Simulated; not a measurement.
# Monolayer Mg2Al2Se5: surface electronic structure, part 3 of 3

How far below the vacuum do the levels of monolayer Mg2Al2Se5 lie, and where along the normal do they sit?

DFT, LDA, plane-wave PAW, default files, scalar-relativistic.

So far: The structure; The crystal that the slab is cut from; Relaxation; Layer-resolved bands, DOS and potential.

## (4) Layer-resolved bands, DOS and potential (continued)

This run's widths, added to any smearing of the DOS itself: Gaussian 0.35 eV, Lorentzian 0.05 eV plus 0.05 an eV of depth. Table of intensity by binding energy, zero at the valence-band maximum; values in % of the maximum within 13 eV:

| binding energy (eV) | 21.2 eV | 60 eV | 1486.7 eV | 5414.7 eV | 5950 eV |
| --- | --- | --- | --- | --- | --- |
| -1 | 1.05 | 0.640 | 1.23 | 0.671 | 0.631 |
| 0 | 17.4 | 4.73 | 18.5 | 8.67 | 7.99 |
| 1 | 74.0 | 21.3 | 78.0 | 36.6 | 33.8 |
| 2 | 88.1 | 36.7 | 87.7 | 41.1 | 37.9 |
| 3 | 74.7 | 50.4 | 74.3 | 35.8 | 33.2 |
| 4 | 64.4 | 45.5 | 68.2 | 33.2 | 30.9 |
| 5 | 18.8 | 23.9 | 24.1 | 13.5 | 12.8 |
| 6 | 29.1 | 47.6 | 35.8 | 18.8 | 17.7 |
| 7 | 3.05 | 5.19 | 4.42 | 2.74 | 2.63 |
| 8 | 0.920 | 2.35 | 2.35 | 1.96 | 1.92 |
| 9 | 0.499 | 2.60 | 2.79 | 2.74 | 2.72 |
| 10 | 0.325 | 4.47 | 5.18 | 5.52 | 5.51 |
| 11 | - | 14.9 | 20.5 | 22.7 | 22.7 |
| 12 | - | 69.2 | 89.8 | 99.8 | 99.8 |
| 13 | - | 100 | 72.4 | 77.7 | 77.6 |
| 14 | - | 41.7 | 27.3 | 28.7 | 28.6 |
| 15 | - | 7.81 | 5.71 | 6.05 | 6.04 |

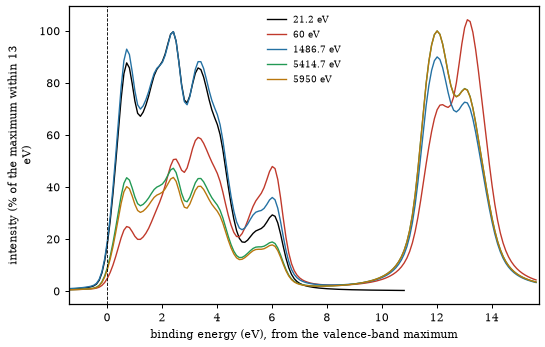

Intensity against binding energy.

Maxima picked by a test of local sharpness, so broad peaks and shoulders can be missing; peaks within 0.45 eV of a curve's cut are left out. Valence peaks, by row:

| photon energy (eV) | binding energy (eV) | height (% of the maximum within 13 eV) | main shell | its share (%) |
| --- | --- | --- | --- | --- |
| 21.2 | 6.039 | 29.38 | Se 4p | 96.14 |
| 21.2 | 3.339 | 85.94 | Se 4p | 99.4 |
| 21.2 | 2.389 | 100 | Se 4p | 99.7 |
| 21.2 | 0.739 | 87.95 | Se 4p | 99.87 |
| 60 | 13.14 | 104.6 | Se 4s | 84.69 |
| 60 | 12.19 | 71.75 | Se 4s | 82.72 |
| 60 | 6.039 | 48.09 | Al 3s | 61.82 |
| 60 | 3.339 | 59.13 | Se 4p | 46.4 |
| 60 | 2.489 | 50.97 | Se 4p | 59.36 |
| 60 | 0.739 | 24.92 | Se 4p | 74.18 |
| 1487 | 13.04 | 72.75 | Se 4s | 96.57 |
| 1487 | 12.04 | 90.06 | Se 4s | 97.23 |
| 1487 | 6.039 | 36.03 | Se 4p | 69.92 |
| 1487 | 3.339 | 88.55 | Se 4p | 90.49 |
| 1487 | 2.389 | 100 | Se 4p | 94.79 |
| 1487 | 0.739 | 93.24 | Se 4p | 97.84 |
| 5415 | 13.04 | 77.93 | Se 4s | 98.48 |
| 5415 | 12.04 | 100 | Se 4s | 98.79 |
| 5415 | 5.989 | 18.9 | Se 4p | 58.54 |
| 5415 | 3.389 | 43.46 | Se 4p | 82.52 |
| 5415 | 2.389 | 47.31 | Se 4p | 89.95 |
| 5415 | 0.739 | 43.71 | Se 4p | 95.76 |
| 5950 | 13.04 | 77.83 | Se 4s | 98.57 |
| 5950 | 12.04 | 100 | Se 4s | 98.87 |
| 5950 | 5.989 | 17.78 | Se 4p | 57.09 |
| 5950 | 3.389 | 40.44 | Se 4p | 81.38 |
| 5950 | 2.389 | 43.78 | Se 4p | 89.23 |
| 5950 | 0.739 | 40.28 | Se 4p | 95.43 |

The planar mean, electrostatic potential oscillates, so the rows of the table below give means over windows of 2.5 Å about each position, cut where the curve ends. Its maxima inside the range that stand out by 2 % of the span (Å: eV): 9.9: 2.80, 13.0: -1.60, 14.7: -1.60, 17.7: 2.80. Its minima: 8.2: -6.87, 12.3: -6.08, 14.3: -2.05, 15.4: -6.08, 19.5: -6.87.

From the valence-band maximum. Planar mean, electrostatic potential against z; means over each step:

```
z (Å)  planar mean, electrostatic potential (eV)
  0.0                                       5.26
  2.5                                       5.26
  5.0                                       5.18
  7.5                                      -2.14
 10.0                                     -0.257
 12.5                                      -3.24
 15.0                                      -3.21
 17.5                                     -0.182
 20.0                                      -2.72
 22.5                                       5.12
 25.0                                       5.26
 27.5                                       5.26
```

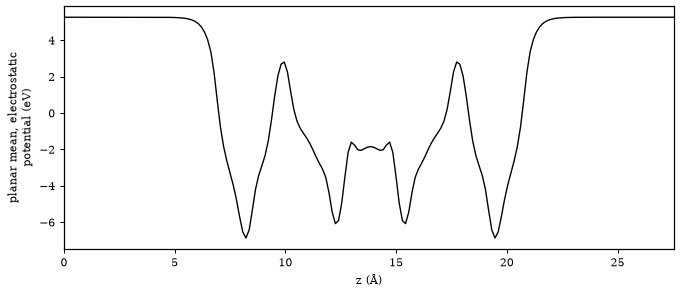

Planar mean, electrostatic potential, plotted against z.

The intensity has structure finer than the step of the table below, so its rows give means over 2 eV, whole bins alone (the curve runs from -15.7 to 1.39 eV). Peaks (eV: height): Se K-beta valence -2.2: 100.0; Se K-beta valence, E along x -2.2: 96.9; Se K-beta valence, E along y -2.2: 96.9; Se K-beta valence, E along z -2.2: 106; Se L3-N1 -12.2: 99.9.

Shapes are the site's partial DOS without matrix elements, which overweights lines from ligand s bands. Intensity against emission energy less the core level's binding energy, zero at the valence-band maximum; means over each step; 7 of 11 lines; values in % of the unpolarised maximum:

```csv
emission energy less the core level's binding energy (eV),Se K-beta valence,"Se K-beta valence, E along x","Se K-beta valence, E along y","Se K-beta valence, E along z",Se L3-N1,Al K-beta,"Al K-beta, E along x"
-14,2.52,2.44,2.44,2.68,49.0,22.8,26.0
-12,3.77,3.70,3.70,3.91,85.6,28.6,17.0
-10,5.99,6.00,6.00,5.98,20.5,4.32,2.69
-8,13.1,13.4,13.4,12.6,5.85,3.28,2.97
-6,35.4,35.3,35.3,35.6,5.70,16.3,15.4
-4,75.3,73.5,73.5,78.8,6.41,73.8,78.0
-2,96.6,94.8,94.8,100,4.54,42.5,45.8
0,56.2,58.8,58.8,50.9,1.62,7.65,8.38
```

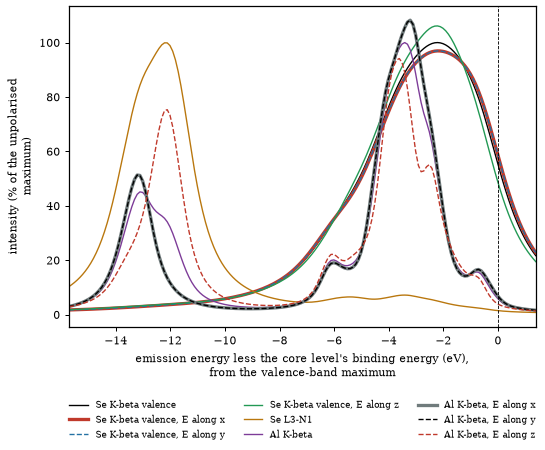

Intensity against emission energy less the core level's binding energy.

Sums over each group's atoms; left-over states aren't shared out by site. Site centres, by row:

```csv
group,element,shell,occupied states,centre of occupied part (eV),centre up to the window's top (eV)
layer 1,Se,4s,1.691,-12.5,-10.7
layer 1,Se,4p,4.56,-3.378,-2.308
layer 2,Al,3s,0.8681,-7.206,-1.945
layer 2,Al,3p,1.603,-6.236,-0.3743
layer 3,Se,4s,1.766,-11.5,-10.47
layer 3,Se,4p,5.059,-2.297,-1.875
middle,Se,4s,1.886,-11.38,-10.9
middle,Se,4p,5.363,-2.094,-1.827
other layers,Mg,3s,1.14,-6.33,-0.7557
other layers,Se,4s,3.457,-11.99,-10.58
other layers,Se,4p,9.619,-2.809,-2.091
other layers,Al,3s,0.8681,-7.206,-1.945
other layers,Al,3p,1.603,-6.236,-0.3743
```

Window up to 5.2 eV. Shell moments, by row:

```csv
element,shell,occupied states an atom,centre of occupied part (eV),rms width of occupied part (eV),centre up to the window's top (eV),rms width up to the window's top (eV)
Se,4s,1.76,-11.86,2.379,-10.65,4.729
Se,4p,4.92,-2.653,1.674,-2.036,2.475
Al,3s,0.8681,-7.206,3.45,-1.945,5.753
Al,3p,1.603,-6.236,4.394,-0.3743,5.749
Mg,3s,0.5701,-6.33,4.153,-0.7557,5.906
Mg,3p*,0.2489,-2.482,1.943,3.631,2.309
```

The spectra weight each projected shell by its atomic cross section (Dirac–Hartree–Slater) and angular factor, for linear light with the analyser at 10° from the polarisation. Broadening, on top of any smearing of the DOS itself: a Gaussian of 0.35 eV and a Lorentzian of 0.05 eV plus 0.05 times the binding energy (full widths), Fermi edge at 300 K. Each atom is damped by exp[−depth/(λ cos θ)], θ = 45° from the normal, λ from the universal curve. Curves are cut 10 eV under the photon energy, above any shell that the free atom's threshold puts out of reach, or at the lower edge of the window: 10.9 eV at 21.2 eV, 15.7 eV at 60 eV, 15.7 eV at 1486.7 eV, 15.7 eV at 5414.7 eV and 15.7 eV at 5950 eV. A star in tables and legends marks shells that hold the states left over by the projection (1.2 % of the filled ones), a stand-in for orbitals that the files don't project on. Dipole terms alone, which is rough above 3 keV; no background, satellites or final-state effects.

Share of each shell in the spectrum's area (%), by photon energy:

```
shell  21.2 eV  60 eV  1486.7 eV  5414.7 eV  5950 eV
Se 4s      0.0   46.3       37.6       59.6     61.6
Se 4p     99.3   23.0       58.8       37.8     35.9
Al 3s      0.5   13.2        2.4        1.9      1.9
Al 3p      0.1   15.1        0.3        0.1      0.1
Mg 3s      0.2    2.0        0.8        0.6      0.6
```

Cross sections used, in Mb an electron:

```
shell  21.2 eV  60 eV  1486.7 eV  5414.7 eV  5950 eV
Se 4s        -  0.091     0.0011     8.1e-5   6.6e-5
Se 4p      2.0  0.044     6.9e-4     2.4e-5   1.9e-5
Al 3s     0.15   0.11     3.5e-4     1.3e-5   1.0e-5
Al 3p    0.070  0.084     4.0e-5     4.4e-7   3.1e-7
Mg 3s     0.12  0.058     1.8e-4     6.3e-6   4.8e-6
```

Regions along c: top from 17.8 to 24.0 Å, middle from 11.7 to 16.0 Å.

States with weight above 0.08 nearest the zero at K of the zone, within the window kept, -6.4 to 5.7 eV (levels that the program groups as degenerate share a row):

```csv
E (eV),"weight, total","weight, top","weight, middle"
-4.05,2.00,0.11,1.30
-3.30,1.00,0.04,0.50
-3.25,2.00,0.34,0.37
-2.44,1.00,0.05,0.15
-2.40,2.00,0.53,0.61
-1.66,2.00,0.42,0.50
-0.74,1.00,0.04,0.56
3.31,1.00,0.37,0.12
3.54,2.00,0.60,0.55
3.65,1.00,0.39,0.08
```

States with weight above 0.08 nearest the zero at Γ of the zone, within the window kept, -6.4 to 5.7 eV (levels that the program groups as degenerate share a row):

| E (eV) | weight, total | weight, top | weight, middle |
| --- | --- | --- | --- |
| -3.20 | 1.00 | 0.28 | 0.36 |
| -2.24 | 1.00 | 0.30 | 0.17 |
| -2.04 | 2.00 | 0.98 | 0.00 |
| -2.04 | 2.00 | 0.99 | 0.00 |
| -0.81 | 1.00 | 0.17 | 0.46 |
| -0.61 | 2.00 | 0.03 | 1.30 |
| -0.28 | 2.00 | 0.07 | 0.26 |
| 0.00 | 2.00 | 0.05 | 0.93 |
| 1.28 | 1.00 | 0.46 | 0.06 |
| 1.47 | 1.00 | 0.44 | 0.06 |

States with weight above 0.08 nearest the zero at M of the zone, within the window kept, -6.4 to 5.7 eV (levels that the program groups as degenerate share a row):

```csv
E (eV),"weight, total","weight, top","weight, middle"
-2.52,1.00,0.31,0.27
-2.34,1.00,0.17,0.36
-2.05,1.00,0.37,0.09
-1.73,1.00,0.01,0.70
-1.01,1.00,0.04,0.15
-0.89,1.00,0.10,0.56
-0.44,1.00,0.03,0.41
1.65,1.00,0.44,0.07
1.74,1.00,0.46,0.03
2.47,1.00,0.26,0.34
```

The largest force component on a free atom is 0.120 eV/Å. The relaxation held a dispersion term that this run leaves out, so the two needn't agree; the term doesn't enter the levels.

## (5) Density and potential on the grid

The density, the localisation function and the potential are written on the grid, to look at the bonding.

Contents of input.yaml:

```yaml
crystal:
  lattice:
    - [3.8872864197, 0.0, 0.0]
    - [-1.9436432099, 3.3664887913, 0.0]
    - [0.0, 0.0, 27.6849024961]
  atoms:
    - { symbol: Se, position: [0.3333333333, 0.6666666667, 0.7222498329] }
    - { symbol: Al, position: [0.6666666667, 0.3333333333, 0.6853147852] }
    - { symbol: Se, position: [0.6666666667, 0.3333333333, 0.6032835994] }
    - { symbol: Mg, position: [0.3333333333, 0.6666666667, 0.5550659059] }
    - { symbol: Se, position: [0.0, 0.0, 0.5] }
    - { symbol: Mg, position: [0.6666666667, 0.3333333333, 0.4449340941] }
    - { symbol: Se, position: [0.3333333333, 0.6666666667, 0.3967164006] }
    - { symbol: Al, position: [0.3333333333, 0.6666666667, 0.3146852148] }
    - { symbol: Se, position: [0.6666666667, 0.3333333333, 0.2777501671] }
kpoints:
  mp_grid: { grid: [12, 12, 1] }
scf:
  occupations: { method: fermi_dirac, width: 0.02 }
  n_extra_bands: 9
hamiltonian:
  xc: lda
  pseudopotentials: { kind: paw }
output:
  forces: true
  write_density: true
  write_potential: true
  elf: true
  volumetric_format: npy
```

The run is started by

```
$ dft run input.yaml --threads 2 --pin off --max-ram 6144MiB --backend cpu --events-out ev --progress --plain --runs-dir out
```

Numbers of over 12 decimals in the logs are rounded to 6 here.

The program printed:

```text
[...]
Crystal: 9 atoms, lattice volume = 362.299 Å³
Basis set: ecut = 420 eV, 7161 PW (Γ)
Bands: 62, of which v1, the nominal top of the filled ones, is band 53 counted from 1 (52 counted from 0)
Symmetry: 12 space group operations
[...]
k-points: 19 of 144
[...]
SCF iter   1: F=—  HF=-31754.380592 eV  |F-HF|=—  |Δ(HF+E_count)|=         —  Δρ=3.83e-3  dr2=1.19e-1  ethr=1.77e-3  ⟨swp⟩=9.1  Hψ=5047  notcnv=0  defer=1
[...]
SCF iter   8: F=-31754.354102 eV  HF=-31754.354102 eV  |F-HF|=1.22e-8  |Δ(HF+E_count)|=   4.88e-8  Δρ=1.81e-6  dr2=1.83e-8  ethr=9.43e-11  ⟨swp⟩=17.7  Hψ=9082  notcnv=0
SCF 1 converged in 8 iterations: F = -31754.354102 eV  dr2 = 1.83e-8
[...]
SCF converged after 8 iterations
Free energy (F): -31754.354102 eV
[...]
Internal energy: -31754.354102 eV  (E = F + TS)
E sigma→0 (E₀):  -31754.354102 eV
Fermi energy:    2.036581 eV
[...]
--- Forces (eV/Å), atoms counted from 1 ---
  atom   1  Se    -0.00000000    -0.00000000     0.11967108
  atom   2  Al     0.00000000     0.00000000     0.05082702
  atom   3  Se     0.00000000     0.00000000     0.04121154
  atom   4  Mg    -0.00000000    -0.00000000     0.01543726
  atom   5  Se     0.00000000     0.00000000     0.00000000
  atom   6  Mg     0.00000000     0.00000000    -0.01543726
  atom   7  Se    -0.00000000    -0.00000000    -0.04121154
  atom   8  Al    -0.00000000    -0.00000000    -0.05082702
  atom   9  Se     0.00000000     0.00000000    -0.11967108
  max |Σ_I F_I| component: 1.39e-17 eV/Å
--- Band table (eV; the first three rows and the last of 19) ---
  k-point 0: bands = [... 49 lower, 1.0919, 1.0919, 1.3755, 1.3755, 2.6597, 2.8434, 4.7765, 5.3728, ... 5 higher]
  k-point 1: bands = [... 49 lower, 0.9013, 1.0419, 1.0829, 1.3692, 3.1196, 3.2498, 5.1350, 5.4260, ... 5 higher]
  k-point 2: bands = [... 49 lower, 0.4660, 0.7670, 0.8983, 1.3143, 3.7280, 3.8293, 5.2071, 5.2654, ... 5 higher]
  k-point 18: bands = [... 49 lower, -1.0294, -0.2836, -0.2836, 0.6385, 4.6880, 4.9185, 4.9185, 5.0258, ... 5 higher]
```

Wall time 16 s (2 threads of Arm Neoverse V1, shared host); peak memory 0.74 GiB.

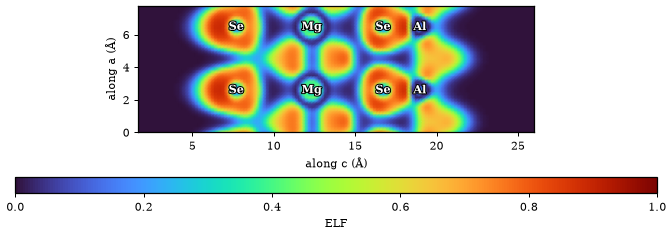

ELF in the ca plane at fractional y = 0.333, with atoms of Al and Se and Mg within 0.2 Å of it. It is the smooth field of the valence electrons, not physical close to the nuclei. The far vacuum is left out of the map.

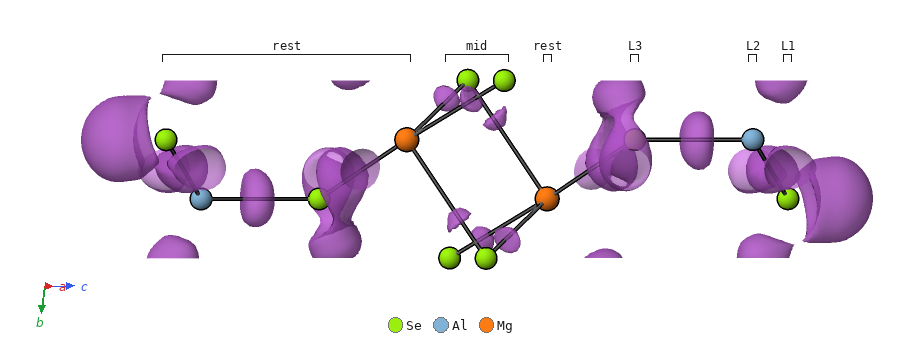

Surface of ELF = 0.81.

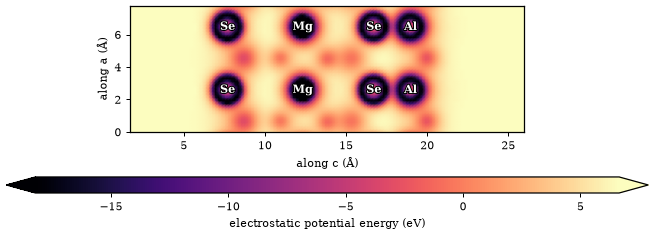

Electrostatic potential energy in the ca plane at fractional y = 0.333, with atoms of Al and Se and Mg within 0.2 Å of it. With pseudopotentials it is smooth inside the atoms' cores, unlike the true potential. The far vacuum is left out of the map.

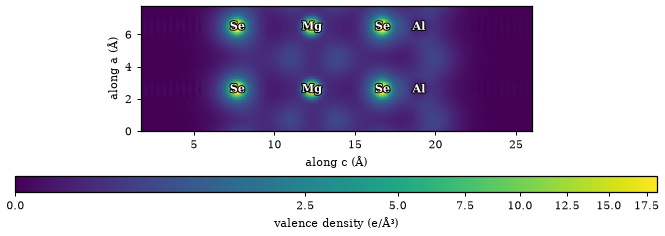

Valence density in the ca plane at fractional y = 0.333, with atoms of Al and Se and Mg within 0.2 Å of it. It is the smooth field of the valence electrons, not physical close to the nuclei. The colour scale is stretched toward low values. The far vacuum is left out of the map.

## (6) Results

| Property | Result |
| --- | --- |
| ionisation potential | 5.26 eV |
| electron affinity (Kohn–Sham) | 3.98 eV |

What this shows: The valence top of monolayer Mg2Al2Se5 lies 5.26 eV below the vacuum and the lowest empty level 3.98 eV. The gap on the path is direct at Γ. The scalar-relativistic gap is 0.25 eV wider than in the crystal as given, the usual direction, since the bands that disperse along the stacking narrow in few sheets; relaxation of the sheet may add to it. At 21.2 eV the valence spectrum has its highest listed peaks within 10.5 eV at 0.7 eV (Se 4p), 2.4 eV (Se 4p), 3.3 eV (Se 4p) and 6.0 eV (Se 4p). At 1486.7 eV the valence spectrum has its highest listed peaks within 13 eV at 0.7 eV (Se 4p), 2.4 eV (Se 4p), 3.3 eV (Se 4p), 6.0 eV (Se 4p) and 12.0 eV (Se 4s). The shell named is the one with most of the intensity, cross sections included, not always the one with most states there. In the main run, from 1486.7 eV towards hard X-rays the Se 4s share grows by 24 points, as its cross section falls more slowly with photon energy than those of the shells it gains on. The structure comes from a computed Materials Project entry, not from a measurement. The in-plane lattice is the parent's, not this functional's own, and band edges are sensitive to such strain. The affinity uses the Kohn–Sham gap, which is too small, so the true affinity is lower and the true ionisation potential usually higher.

[Logs are printed without paths, hosts, clocks, repeated set-up lines and the standing remarks that a program may print on its own settings, such as how far it seeks lower states.]

[Hosts, paths, dates, database ids (printed as entryN), source tags and the programs' standing remarks are cut or masked in the printed files.]

[Maps of the electrostatic potential energy from the program leave out the sawtooth potential of an applied field or a dipole correction, so their vacuum need not be flat; work functions include it.]
